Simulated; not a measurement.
# Geometry relaxation of Li₁₆BH₃ (part 1 of 2)

System: Li₁₆BH₃ (slab, 20 atoms in the cell).
Method: DFT PBE+D3(BJ), scalar-relativistic, plane waves, PAW, no spin polarisation.

The structure derives from an entry of the Crystallography Open Database. The input holds or restrains some coordinates. Forces given for the steps count only the free coordinates. It belongs to a series of runs on one base structure; here: 1 BH3 a cell, flat, over a bridge Li-Li site. Figures and captions count atoms from 1; the log counts them from 0 in places.

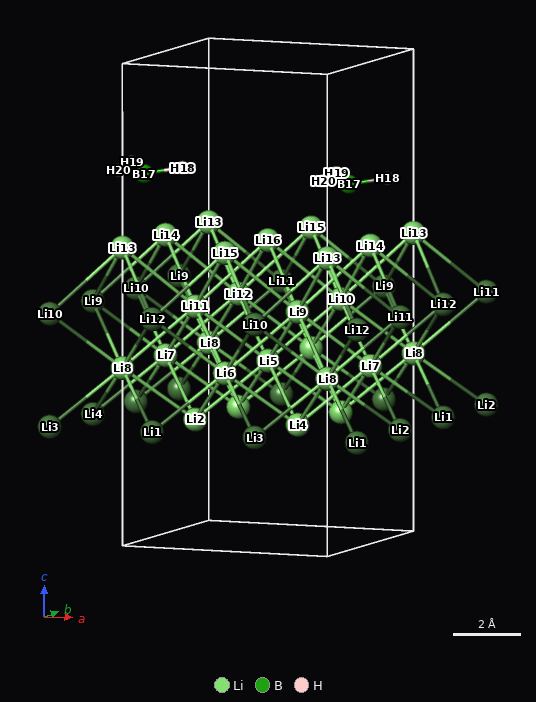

**Figure 1.** The structure as given in the input (ball-and-stick view of the cell of the calculation, with the vacuum cut short, seen slightly off an axis; neighbours outside the cell are drawn fainter; atoms are numbered from 1 in the order of the input). An atom can appear more than once, as a periodic image.

Input file:
```yaml
crystal:
  lattice:
    - [6.6501031496, 0.0, 0.0]
    - [0.0, 6.6501031496, 0.0]
    - [0.0, 0.0, 23.1941773622]
  atoms:
    - { symbol: Li, position: [0.25, 0.75, 0.3449141513] }
    - { symbol: Li, position: [0.25, 0.25, 0.3449141513] }
    - { symbol: Li, position: [0.75, 0.75, 0.3449141513] }
    - { symbol: Li, position: [0.75, 0.25, 0.3449141513] }
    - { symbol: Li, position: [0.5, 0.5, 0.4165927352] }
    - { symbol: Li, position: [0.5, 0.0, 0.4165927352] }
    - { symbol: Li, position: [0.0, 0.5, 0.4165927352] }
    - { symbol: Li, position: [0.0, 0.0, 0.4165927352] }
    - { symbol: Li, position: [0.75, 0.25, 0.4918741255] }
    - { symbol: Li, position: [0.75, 0.75, 0.4918741255] }
    - { symbol: Li, position: [0.25, 0.25, 0.4918741255] }
    - { symbol: Li, position: [0.25, 0.75, 0.4918741255] }
    - { symbol: Li, position: [0.0, 0.0, 0.5732176287] }
    - { symbol: Li, position: [0.0, 0.5, 0.5732176287] }
    - { symbol: Li, position: [0.5, 0.0, 0.5732176287] }
    - { symbol: Li, position: [0.5, 0.5, 0.5732176287] }
    - { symbol: B, position: [0.0, 0.25, 0.6611707373] }
    - { symbol: H, position: [0.1727052968, 0.2850217857, 0.6700781452] }
    - { symbol: H, position: [-0.1166866551, 0.3820547672, 0.6700781452] }
    - { symbol: H, position: [-0.056023661, 0.0829092721, 0.6700781452] }
basis:
  ecutwfc: 420
kpoints:
  mp_grid: { grid: [3, 3, 1] }
hamiltonian:
  xc: pbe
  dispersion: d3bj
scf:
  occupations: { method: gaussian, width: 0.1 }
output:
  forces: true
  eigenvalues: true
  write_density: true
  write_potential: true
  elf: true
  volumetric_format: npy
relax:
  adjacent_minimum: "off"
  f_tol: 0.04
  max_steps: 100
  constraints: [{ sites: [0, 1, 2, 3, 4, 5, 6, 7] }]
efield:
  axis: 3
  dipole_correction: true
  ramp_width: 0.04
```

Command:
```bash
dft run input.yaml --threads 2 --pin off --max-ram 5120MiB --backend cpu --events-out ev --progress --plain --runs-dir out
```

What the program printed:
```
Engine: dft, x86_64-unknown-linux-gnu
Pseudopotentials: kind: paw
Pseudopotential: Li, paw, valence charge 3, recommended cutoff 420 eV (normal), Li.paw
Pseudopotential: B, paw, valence charge 3, recommended cutoff 420 eV (normal), B.paw
Pseudopotential: H, paw, valence charge 1, recommended cutoff 420 eV (normal), H.paw
Functional definition: PBE
  parameter kappa = 0.804
  parameter beta = 0.06672455060314922
  exchange = pbe_x(kappa = kappa, mu = beta*pi^2/3)
  correlation = pbe_c(beta = beta)
Crystal: 20 atoms, lattice volume = 1025.736 Å³
Basis set: ecut = 420 eV, 19949 PW (Γ), exchange–correlation on 90×90×320 points (8 copies of the dense FFT grid, shifted against one another)
Bands: 47, of which v1, the nominal top of the filled ones, is band 27 counted from 1 (26 counted from 0)
Symmetry: 1 space group operations
Space group: P1 (ITA 1), of the structure as read, at distance tolerance 1.0e-4 Å
k-points: 5 of 9 (time reversal used)
Non-local potential: Li, projectors of the file, l = 0: 3, l = 1: 2, l = 2: 1
Non-local potential: B, projectors of the file, l = 0: 2, l = 1: 2, l = 2: 1
Non-local potential: H, projectors of the file, l = 0: 2, l = 1: 1
PAW form: soft (Blöchl's): semilocal exchange-correlation on the pseudo side does not see the compensation charge
PAW one-centre angular grid: Li, 110 points (default); XC on 64 Gauss nodes
PAW one-centre angular grid: B, 110 points (default); XC on 64 Gauss nodes
PAW one-centre angular grid: H, 110 points (default); XC on 64 Gauss nodes
Initial density: superposition of atomic densities (neutral atoms: chi_scale 0, normalization atom), corrected by the library's trained network
Initial wavefunctions: pseudopotential atomic-orbital guess
Functional: x = pbe(κ = 0.804, μ = 0.2195149727645171), c = pbe(β = 0.06672455060314922)
SCF iter   1: F=—  HF=-3477.887512 eV  |F-HF|=—  |Δ(HF+E_count)|=         —  Δρ=1.52e-3  dr2=4.55e-1  ethr=1.77e-3  p=-0.255 e·Å  D=-4.49e-2 V/Å  ΔV_dip=1.04 eV  dr2_dipole=4.53e-2  V_vac-E_F(+/−)=3.80/2.76 eV  ⟨swp⟩=14.4  Hψ=1689  notcnv=0  defer=10
efield: sawtooth ramp at fractional position 0.9875 (placed from the atoms, in the widest stretch of the axis that holds none; the zero of the levels goes with the place), width 0.0400; the density the first Hamiltonian is built on has a dipole p = -0.255 e·Å; the dipole correction subtracts the counter field D = -4.49e-2 V/Å, which shifts the + side's vacuum level by +1.04 eV against the − side's; the planar-averaged density in the ramp window peaks in size at 4.1e-5 e/Å³
preconditioner: auto → LDOS  [metal: Δε(μ)=0.003 eV  Ē_g=4.256 eV  σ=0.100 eV  W_gap=0.02  n_scr=84 (ndim 8)  ℏωp=5.2 eV  f_vac=0.541  D(μ)=11.52/eV (n_scr^D=50)  β→1.0]
SCF iter   2: F=—  HF=-3477.859827 eV  |F-HF|=—  |Δ(HF+E_count)|=   2.77e-2  Δρ=7.95e-4  dr2=5.81e-2  ethr=8.43e-4  p=-0.253 e·Å  D=-4.47e-2 V/Å  ΔV_dip=1.04 eV  dr2_dipole=2.01e-2  V_vac-E_F(+/−)=4.09/3.06 eV  ⟨swp⟩=2.0  Hψ=302  notcnv=0  defer=55
SCF iter   3: F=—  HF=-3477.860712 eV  |F-HF|=—  |Δ(HF+E_count)|=   8.85e-4  Δρ=2.75e-4  dr2=8.03e-3  ethr=1.08e-4  p=-0.246 e·Å  D=-4.34e-2 V/Å  ΔV_dip=1.01 eV  dr2_dipole=1.57e-3  V_vac-E_F(+/−)=4.14/3.13 eV  ⟨swp⟩=1.4  Hψ=179  notcnv=0  defer=55
SCF iter   4: F=—  HF=-3477.860570 eV  |F-HF|=—  |Δ(HF+E_count)|=   1.42e-4  Δρ=8.37e-5  dr2=5.69e-4  ethr=1.49e-5  p=-0.241 e·Å  D=-4.24e-2 V/Å  ΔV_dip=0.98 eV  dr2_dipole=1.99e-4  V_vac-E_F(+/−)=4.16/3.18 eV  ⟨swp⟩=2.0  Hψ=190  notcnv=0  defer=55
iter 5 did not close the SCF: its close was put off for the readings that it lacked (scf_convergence_deferred on its scf_iter line)
SCF iter   5: F=-3477.860595 eV  HF=-3477.860602 eV  |F-HF|=7.51e-6  |Δ(HF+E_count)|=   3.24e-5  Δρ=3.05e-5  dr2=3.39e-5  ethr=1.05e-6  p=-0.237 e·Å  D=-4.18e-2 V/Å  ΔV_dip=0.97 eV  dr2_dipole=1.02e-6  V_vac-E_F(+/−)=4.17/3.20 eV  ⟨swp⟩=1.4  Hψ=242  notcnv=0  defer=52
SCF iter   6: F=-3477.860613 eV  HF=-3477.860612 eV  |F-HF|=1.11e-6  |Δ(HF+E_count)|=   9.24e-6  Δρ=1.00e-5  dr2=3.22e-6  ethr=6.28e-8  p=-0.236 e·Å  D=-4.16e-2 V/Å  ΔV_dip=0.97 eV  dr2_dipole=2.29e-10  V_vac-E_F(+/−)=4.16/3.20 eV  ⟨swp⟩=35.0  Hψ=2331  notcnv=0
SCF 1 converged in 6 iterations: F = -3477.860613 eV  dr2 = 3.22e-6
  greatest PAW one-centre occupation: 1.000 electrons in one spin orbital (limit 2), on the Li atom at site 2 (counted from 0), in its partial waves of l = 0
relax step   1: F+E_penalty+E_count = -3477.86061267 eV  Δ(F+E_penalty+E_count) = +0.000e0 eV  max|allowed force component| = 5.875e-1 eV/Å  Δτ_max = 0.0000 Å  (6 SCF iters, dr2 threshold 4.00e-5 eV, accepted)
Initial density: handed on by an earlier stage of this run
Initial wavefunctions: those handed on with the density
iter 1 solved again at ethr=1.13e-3 eV; its pass at ethr=3.10e-3 eV (dr2=6.09e-1 eV) is discarded
SCF iter   1: F=—  HF=-3478.206400 eV  |F-HF|=—  |Δ(HF+E_count)|=         —  Δρ=7.71e-3  dr2=6.17e-1  ethr=1.13e-3  p=-0.236 e·Å  D=-4.16e-2 V/Å  ΔV_dip=0.97 eV  dr2_dipole=5.05e-6  V_vac-E_F(+/−)=4.17/3.21 eV  ⟨swp⟩=1.0  Hψ=803  notcnv=0  defer=53
efield: sawtooth ramp at fractional position 0.9875 (handed on by an earlier solve), width 0.0400; the density the first Hamiltonian is built on has a dipole p = -0.236 e·Å; the dipole correction subtracts the counter field D = -4.16e-2 V/Å, which shifts the + side's vacuum level by +0.97 eV against the − side's; the planar-averaged density in the ramp window peaks in size at 1.3e-6 e/Å³
preconditioner: auto → LDOS  [insulator: Δε(μ)=0.104 eV  Ē_g=4.307 eV  σ=0.100 eV  W_gap=0.52  n_scr=84 (ndim 8)  ℏωp=5.2 eV  f_vac=0.545  D(μ)=10.20/eV (n_scr^D=40)  ε∞_Penn≈2.4  β→1.0]
SCF iter   2: F=—  HF=-3478.044151 eV  |F-HF|=—  |Δ(HF+E_count)|=   1.62e-1  Δρ=2.42e-3  dr2=7.78e-2  ethr=1.13e-3  p=-0.197 e·Å  D=-3.48e-2 V/Å  ΔV_dip=0.81 eV  dr2_dipole=2.00e-3  V_vac-E_F(+/−)=4.01/3.20 eV  ⟨swp⟩=3.0  Hψ=297  notcnv=0  defer=53
SCF iter   3: F=—  HF=-3478.038904 eV  |F-HF|=—  |Δ(HF+E_count)|=   5.25e-3  Δρ=4.59e-4  dr2=5.16e-3  ethr=1.44e-4  p=-0.197 e·Å  D=-3.48e-2 V/Å  ΔV_dip=0.81 eV  dr2_dipole=7.16e-4  V_vac-E_F(+/−)=4.02/3.21 eV  ⟨swp⟩=2.0  Hψ=271  notcnv=0  defer=53
SCF iter   4: F=—  HF=-3478.039320 eV  |F-HF|=—  |Δ(HF+E_count)|=   4.15e-4  Δρ=2.16e-4  dr2=2.29e-3  ethr=9.55e-6  p=-0.196 e·Å  D=-3.45e-2 V/Å  ΔV_dip=0.80 eV  dr2_dipole=4.79e-4  V_vac-E_F(+/−)=4.01/3.21 eV  ⟨swp⟩=1.0  Hψ=235  notcnv=0  defer=55
SCF iter   5: F=—  HF=-3478.039255 eV  |F-HF|=—  |Δ(HF+E_count)|=   6.50e-5  Δρ=6.88e-5  dr2=9.57e-5  ethr=4.25e-6  p=-0.194 e·Å  D=-3.43e-2 V/Å  ΔV_dip=0.80 eV  dr2_dipole=7.10e-7  V_vac-E_F(+/−)=4.01/3.21 eV  ⟨swp⟩=2.0  Hψ=204  notcnv=0  defer=55
SCF iter   6: F=—  HF=-3478.039274 eV  |F-HF|=—  |Δ(HF+E_count)|=   1.92e-5  Δρ=1.98e-5  dr2=2.24e-5  ethr=3.99e-8  p=-0.194 e·Å  D=-3.42e-2 V/Å  ΔV_dip=0.79 eV  dr2_dipole=3.88e-6  V_vac-E_F(+/−)=4.00/3.21 eV  ⟨swp⟩=29.6  Hψ=2295  notcnv=0
SCF iter   7: F=-3478.039275 eV  HF=-3478.039275 eV  |F-HF|=3.48e-7  |Δ(HF+E_count)|=   1.14e-6  Δρ=8.30e-6  dr2=1.83e-6  ethr=3.99e-8  p=-0.193 e·Å  D=-3.41e-2 V/Å  ΔV_dip=0.79 eV  dr2_dipole=2.64e-8  V_vac-E_F(+/−)=4.00/3.21 eV  ⟨swp⟩=14.0  Hψ=1567  notcnv=0
SCF 2 converged in 7 iterations: F = -3478.039275 eV  dr2 = 1.83e-6
relax step   2: F+E_penalty+E_count = -3478.03927471 eV  Δ(F+E_penalty+E_count) = -1.787e-1 eV  max|allowed force component| = 5.899e-1 eV/Å  Δτ_max = 0.1941 Å  (7 SCF iters, dr2 threshold 2.16e-5 eV, accepted)
[... from here on the SCF iterations and repeated set-up lines of each step are left out, up to the last step ...]
SCF 3 converged in 6 iterations: F = -3478.187391 eV  dr2 = 9.69e-6
relax step   3: F+E_penalty+E_count = -3478.18739082 eV  Δ(F+E_penalty+E_count) = -1.481e-1 eV  max|allowed force component| = 4.207e-1 eV/Å  Δτ_max = 0.1947 Å  (6 SCF iters, dr2 threshold 2.17e-5 eV, accepted)
SCF 4 converged in 5 iterations: F = -3478.268874 eV  dr2 = 6.48e-5
relax step   4: F+E_penalty+E_count = -3478.26887431 eV  Δ(F+E_penalty+E_count) = -8.148e-2 eV  max|allowed force component| = 2.836e-1 eV/Å  Δτ_max = 0.1931 Å  (5 SCF iters, dr2 threshold 9.00e-5 eV, accepted)
SCF 5 converged in 5 iterations: F = -3478.346477 eV  dr2 = 1.97e-5
relax step   5: F+E_penalty+E_count = -3478.34647750 eV  Δ(F+E_penalty+E_count) = -7.760e-2 eV  max|allowed force component| = 2.128e-1 eV/Å  Δτ_max = 0.1946 Å  (5 SCF iters, dr2 threshold 3.65e-5 eV, accepted)
SCF 6 converged in 5 iterations: F = -3478.427006 eV  dr2 = 9.25e-6
relax step   6: F+E_penalty+E_count = -3478.42700625 eV  Δ(F+E_penalty+E_count) = -8.053e-2 eV  max|allowed force component| = 2.193e-1 eV/Å  Δτ_max = 0.1948 Å  (5 SCF iters, dr2 threshold 2.06e-5 eV, accepted)
SCF 7 converged in 5 iterations: F = -3478.510952 eV  dr2 = 3.36e-6
relax step   7: F+E_penalty+E_count = -3478.51095171 eV  Δ(F+E_penalty+E_count) = -8.395e-2 eV  max|allowed force component| = 4.677e-1 eV/Å  Δτ_max = 0.1951 Å  (5 SCF iters, dr2 threshold 2.71e-5 eV, accepted)
SCF 8 converged in 5 iterations: F = -3478.606427 eV  dr2 = 3.13e-6
relax step   8: F+E_penalty+E_count = -3478.60642745 eV  Δ(F+E_penalty+E_count) = -9.548e-2 eV  max|allowed force component| = 4.932e-1 eV/Å  Δτ_max = 0.2000 Å  (5 SCF iters, dr2 threshold 1.00e-4 eV, accepted)
SCF 9 converged in 4 iterations: F = -3478.694605 eV  dr2 = 1.23e-5
relax step   9: F+E_penalty+E_count = -3478.69460454 eV  Δ(F+E_penalty+E_count) = -8.818e-2 eV  max|allowed force component| = 2.301e-1 eV/Å  Δτ_max = 0.1947 Å  (4 SCF iters, dr2 threshold 1.00e-4 eV, accepted)
SCF 10 converged in 5 iterations: F = -3478.767099 eV  dr2 = 2.34e-6
relax step  10: F+E_penalty+E_count = -3478.76709851 eV  Δ(F+E_penalty+E_count) = -7.249e-2 eV  max|allowed force component| = 1.395e-1 eV/Å  Δτ_max = 0.1998 Å  (5 SCF iters, dr2 threshold 1.15e-5 eV, accepted)
SCF 11 converged in 6 iterations: F = -3478.848697 eV  dr2 = 2.91e-7
relax step  11: F+E_penalty+E_count = -3478.84869698 eV  Δ(F+E_penalty+E_count) = -8.160e-2 eV  max|allowed force component| = 2.088e-1 eV/Å  Δτ_max = 0.1950 Å  (6 SCF iters, dr2 threshold 4.24e-6 eV, accepted)
SCF 12 converged in 5 iterations: F = -3478.929790 eV  dr2 = 4.88e-6
relax step  12: F+E_penalty+E_count = -3478.92979008 eV  Δ(F+E_penalty+E_count) = -8.109e-2 eV  max|allowed force component| = 2.671e-1 eV/Å  Δτ_max = 0.1952 Å  (5 SCF iters, dr2 threshold 1.60e-5 eV, accepted)
SCF 13 converged in 5 iterations: F = -3479.008248 eV  dr2 = 5.34e-6
relax step  13: F+E_penalty+E_count = -3479.00824752 eV  Δ(F+E_penalty+E_count) = -7.846e-2 eV  max|allowed force component| = 2.304e-1 eV/Å  Δτ_max = 0.1907 Å  (5 SCF iters, dr2 threshold 7.14e-5 eV, accepted)
SCF 14 converged in 5 iterations: F = -3479.082081 eV  dr2 = 7.77e-6
relax step  14: F+E_penalty+E_count = -3479.08208073 eV  Δ(F+E_penalty+E_count) = -7.383e-2 eV  max|allowed force component| = 2.288e-1 eV/Å  Δτ_max = 0.1963 Å  (5 SCF iters, dr2 threshold 3.95e-5 eV, accepted)
SCF 15 converged in 5 iterations: F = -3479.210902 eV  dr2 = 8.81e-6
relax step  15: F+E_penalty+E_count = -3479.21090153 eV  Δ(F+E_penalty+E_count) = -1.288e-1 eV  max|allowed force component| = 2.703e-1 eV/Å  Δτ_max = 0.1951 Å  (5 SCF iters, dr2 threshold 3.89e-5 eV, accepted)
SCF 16 converged in 5 iterations: F = -3479.342979 eV  dr2 = 1.69e-5
relax step  16: F+E_penalty+E_count = -3479.34297869 eV  Δ(F+E_penalty+E_count) = -1.321e-1 eV  max|allowed force component| = 3.593e-1 eV/Å  Δτ_max = 0.1925 Å  (5 SCF iters, dr2 threshold 7.20e-5 eV, accepted)
SCF 17 converged in 5 iterations: F = -3479.432241 eV  dr2 = 2.99e-5
relax step  17: F+E_penalty+E_count = -3479.43224119 eV  Δ(F+E_penalty+E_count) = -8.926e-2 eV  max|allowed force component| = 1.601e-1 eV/Å  Δτ_max = 0.2000 Å  (5 SCF iters, dr2 threshold 1.00e-4 eV, accepted)
SCF 18 converged in 6 iterations: F = -3479.468361 eV  dr2 = 1.04e-6
relax step  18: F+E_penalty+E_count = -3479.46836059 eV  Δ(F+E_penalty+E_count) = -3.612e-2 eV  max|allowed force component| = 6.721e-2 eV/Å  Δτ_max = 0.2000 Å  (6 SCF iters, dr2 threshold 5.09e-6 eV, accepted)
SCF 19 converged in 7 iterations: F = -3479.491166 eV  dr2 = 8.10e-8
relax step  19: F+E_penalty+E_count = -3479.49116616 eV  Δ(F+E_penalty+E_count) = -2.281e-2 eV  max|allowed force component| = 7.507e-2 eV/Å  Δτ_max = 0.1983 Å  (7 SCF iters, accepted)
SCF 20 converged in 7 iterations: F = -3479.509556 eV  dr2 = 8.57e-8
relax step  20: F+E_penalty+E_count = -3479.50955639 eV  Δ(F+E_penalty+E_count) = -1.839e-2 eV  max|allowed force component| = 2.089e-1 eV/Å  Δτ_max = 0.1937 Å  (7 SCF iters, accepted)
SCF 21 converged in 5 iterations: F = -3479.524674 eV  dr2 = 7.94e-6
relax step  21: F+E_penalty+E_count = -3479.52467412 eV  Δ(F+E_penalty+E_count) = -1.512e-2 eV  max|allowed force component| = 1.630e-1 eV/Å  Δτ_max = 0.1946 Å  (5 SCF iters, dr2 threshold 4.36e-5 eV, accepted)
SCF 22 converged in 5 iterations: F = -3479.529088 eV  dr2 = 1.05e-5
relax step  22: F+E_penalty+E_count = -3479.52908782 eV  Δ(F+E_penalty+E_count) = -4.414e-3 eV  max|allowed force component| = 7.023e-2 eV/Å  Δτ_max = 0.1898 Å  (5 SCF iters, dr2 threshold 1.62e-5 eV, accepted)
SCF iter   1: F=—  HF=-3479.531780 eV  |F-HF|=—  |Δ(HF+E_count)|=         —  Δρ=7.64e-4  dr2=5.68e-3  ethr=1.35e-4  p=-0.060 e·Å  D=-1.05e-2 V/Å  ΔV_dip=0.24 eV  dr2_dipole=2.24e-4  V_vac-E_F(+/−)=3.50/3.25 eV  ⟨swp⟩=2.0  Hψ=414  notcnv=0  defer=56
efield: sawtooth ramp at fractional position 0.9875 (handed on by an earlier solve), width 0.0400; the density the first Hamiltonian is built on has a dipole p = -0.060 e·Å; the dipole correction subtracts the counter field D = -1.05e-2 V/Å, which shifts the + side's vacuum level by +0.24 eV against the − side's; the planar-averaged density in the ramp window peaks in size at 1.4e-6 e/Å³
preconditioner: auto → LDOS  [metal: Δε(μ)=0.101 eV  Ē_g=4.575 eV  σ=0.100 eV  W_gap=0.48  n_scr=84 (ndim 8)  ℏωp=5.2 eV  f_vac=0.563  D(μ)=4.19/eV (n_scr^D=6)  β→1.0]
SCF iter   2: F=—  HF=-3479.530952 eV  |F-HF|=—  |Δ(HF+E_count)|=   8.28e-4  Δρ=2.64e-4  dr2=2.12e-3  ethr=1.05e-5  p=-0.047 e·Å  D=-8.32e-3 V/Å  ΔV_dip=0.19 eV  dr2_dipole=2.97e-4  V_vac-E_F(+/−)=3.45/3.26 eV  ⟨swp⟩=2.0  Hψ=329  notcnv=0  defer=56
SCF iter   3: F=—  HF=-3479.530427 eV  |F-HF|=—  |Δ(HF+E_count)|=   5.25e-4  Δρ=4.58e-5  dr2=7.22e-5  ethr=3.92e-6  p=-0.053 e·Å  D=-9.40e-3 V/Å  ΔV_dip=0.22 eV  dr2_dipole=9.55e-6  V_vac-E_F(+/−)=3.47/3.25 eV  ⟨swp⟩=2.0  Hψ=235  notcnv=0  defer=56
SCF iter   4: F=—  HF=-3479.530426 eV  |F-HF|=—  |Δ(HF+E_count)|=   7.43e-7  Δρ=1.28e-5  dr2=8.65e-6  ethr=1.34e-7  p=-0.053 e·Å  D=-9.39e-3 V/Å  ΔV_dip=0.22 eV  dr2_dipole=3.36e-7  V_vac-E_F(+/−)=3.47/3.25 eV  ⟨swp⟩=2.0  Hψ=232  notcnv=0  defer=56
SCF iter   5: F=—  HF=-3479.530426 eV  |F-HF|=—  |Δ(HF+E_count)|=   2.87e-7  Δρ=3.49e-6  dr2=4.81e-7  ethr=1.60e-8  p=-0.053 e·Å  D=-9.40e-3 V/Å  ΔV_dip=0.22 eV  dr2_dipole=1.02e-7  V_vac-E_F(+/−)=3.47/3.25 eV  ⟨swp⟩=2.0  Hψ=229  notcnv=0  defer=56
SCF iter   6: F=-3479.530426 eV  HF=-3479.530426 eV  |F-HF|=7.58e-9  |Δ(HF+E_count)|=   2.55e-7  Δρ=1.08e-6  dr2=4.44e-8  ethr=1.85e-10  p=-0.053 e·Å  D=-9.40e-3 V/Å  ΔV_dip=0.22 eV  dr2_dipole=5.44e-9  V_vac-E_F(+/−)=3.47/3.25 eV  ⟨swp⟩=18.8  Hψ=1593  notcnv=0
SCF 23 converged in 6 iterations: F = -3479.530426 eV  dr2 = 4.44e-8
  greatest PAW one-centre occupation: 1.000 electrons in one spin orbital (limit 2), on the Li atom at site 15 (counted from 0), in its partial waves of l = 0
relax step  23: F+E_penalty+E_count = -3479.53042599 eV  Δ(F+E_penalty+E_count) = -1.338e-3 eV  max|allowed force component| = 2.083e-2 eV/Å  Δτ_max = 0.0290 Å  (6 SCF iters, accepted)
```

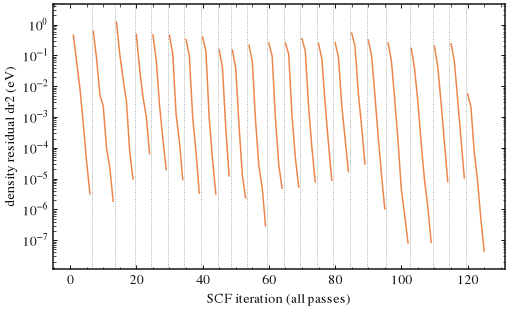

**Figure 2.** Convergence of the self-consistent field: density residual dr2 against the SCF iteration. The dotted lines part the SCF passes of the relaxation: geometry steps, rejected trials and re-solves on a re-selected basis. The 23 passes take 4 to 7 iterations each, 125 in all.

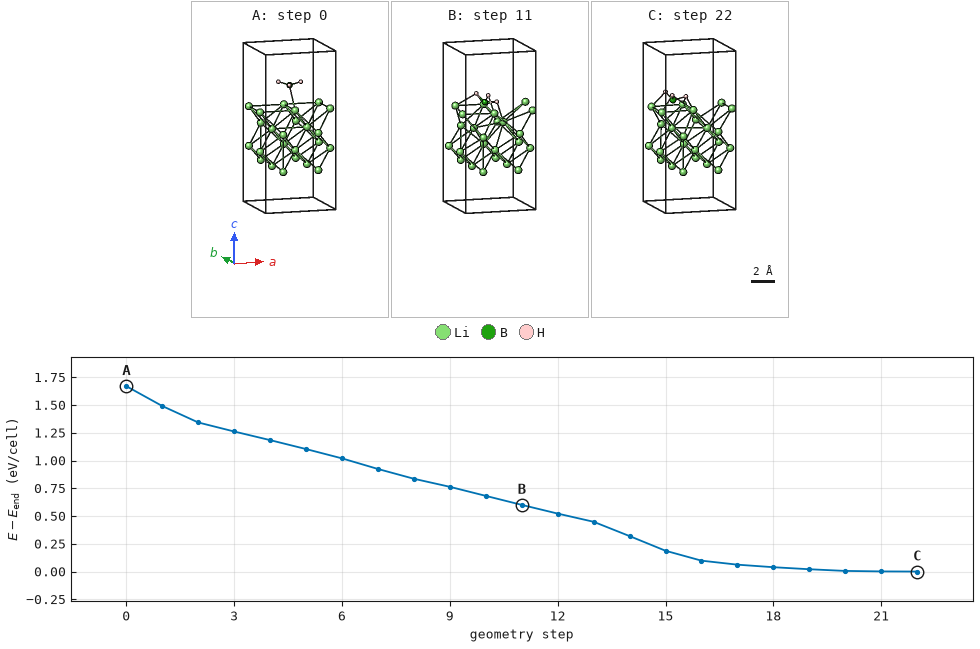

**Figure 3.** Frames of the restrained relaxation (ball-and-stick view of the cell of the calculation, with the vacuum cut short (origin shifted), seen slightly off an axis) above the curves, on which the letters mark them (the first geometry is step 0 here and step 1 in the log).

Run time: the PBE+D3(BJ) relaxation behind this (20 atoms in its input) took 3.2 min (wall time) on 2 threads of Intel Xeon Platinum 8559C (Emerald Rapids), with a peak memory of 1.1 GiB. The host was shared, so the time is rough. The program was a development build.
